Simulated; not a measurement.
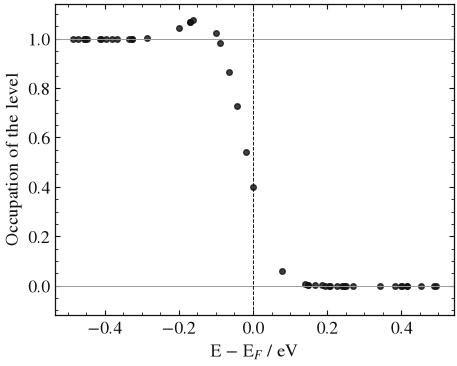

Occupations of the one-electron levels of the k mesh against their energy, from a run on ZnAg$_{3}$, space group Pm-3m, 4 atoms in the cell, with the program.

### Which smearing scheme was used (Fermi-Dirac, Gaussian, Methfessel-Paxton or cold), and about what width?

cold (Marzari-Vanderbilt) smearing with a width of 0.1 eV. The occupations overshoot 1 below the Fermi level (up to 1.08) but never turn negative, and they are not symmetric about it.

The run behind this (4 atoms in its input) took 16 s of wall time on one thread of Arm Neoverse V1. The host was shared with other jobs. The program was a development build.
